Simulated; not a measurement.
# Valence band of ZnInGaO₄ at several photon energies

ZnInGaO₄ (space group R3m, No. 160), with a = 3.361 Å and c = 26.140 Å. Calculated with the PBE functional (a plane-wave cutoff of 420 eV and 8 × 8 × 8 k-points); the density of states was taken on 14 × 14 × 14 k-points. Each shell's density of states is weighted with its atomic cross section and its angular factor (unpolarised light, analyser at 45°) and broadened (Gaussian of 0.3 eV, Lorentzian of 0.05 eV growing by 0.03 eV per eV of depth).

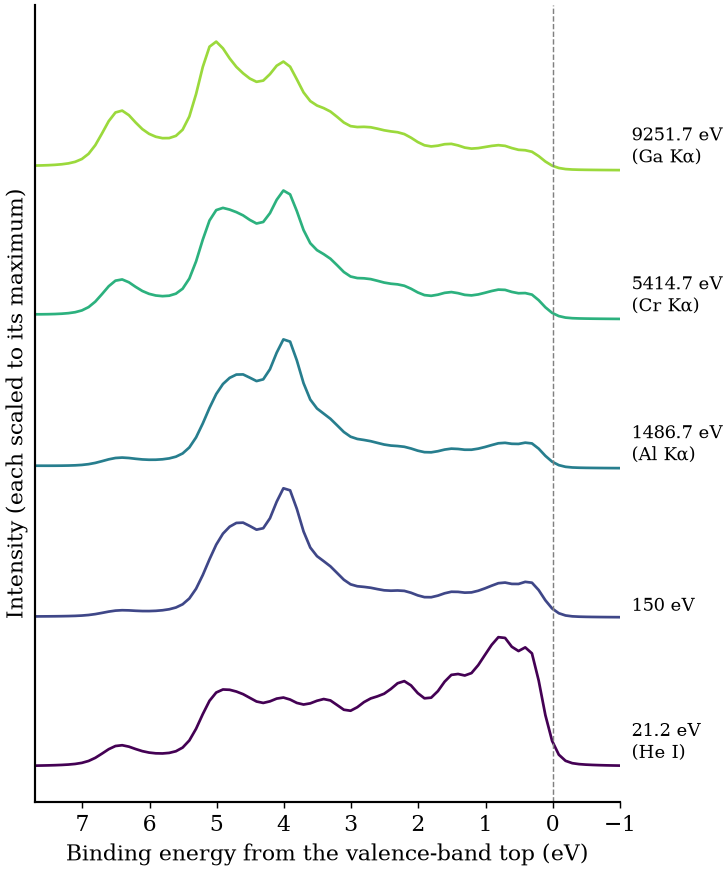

Shares of the plotted intensity:

| photon energy | O 2p (%) | Zn 3d (%) | In 5s (%) | Ga 4s (%) |
| --- | --- | --- | --- | --- |
| 21.2 eV (He I) | 92 | 7 | 0 | 0 |
| 150 eV | 25 | 71 | 0 | 0 |
| 1486.7 eV (Al Kα) | 9 | 74 | 2 | 2 |
| 5414.7 eV (Cr Kα) | 5 | 45 | 12 | 11 |
| 9251.7 eV (Ga Kα) | 4 | 27 | 21 | 17 |

The strongest peak in the plot lies at 0.8 eV for 21.2 eV photons and at 5.0 eV for 9251.7 eV photons. In 5s gives 0 % of the plotted intensity at 21.2 eV and 21 % at 9251.7 eV. Other strong lines lie outside the plot: a mix of In 4d and Ga 3d at 12.5 eV and O 2s at 16.9 eV (with 1486.7, 5414.7 and 9251.7 eV photons). Measured levels of such inner shells lie deeper. Spin–orbit coupling, left out here, splits the In 4d line.

Measured spectra hold satellites and a background too, and their peaks are shifted by self-energy effects. PBE puts filled localised shells such as Zn 3d too high; measured ones lie deeper as a rule. The structure is taken as given: this run doesn't tell whether it is the form that the compound takes at room conditions.

The run (SCF, bands and DOS, PBE, ZnInGaO4, 7 atoms, k-mesh 8×8×8, cutoff 420 eV, dense mesh 14×14×14) took 34 s on 4 threads of Arm Neoverse V2, shared host.
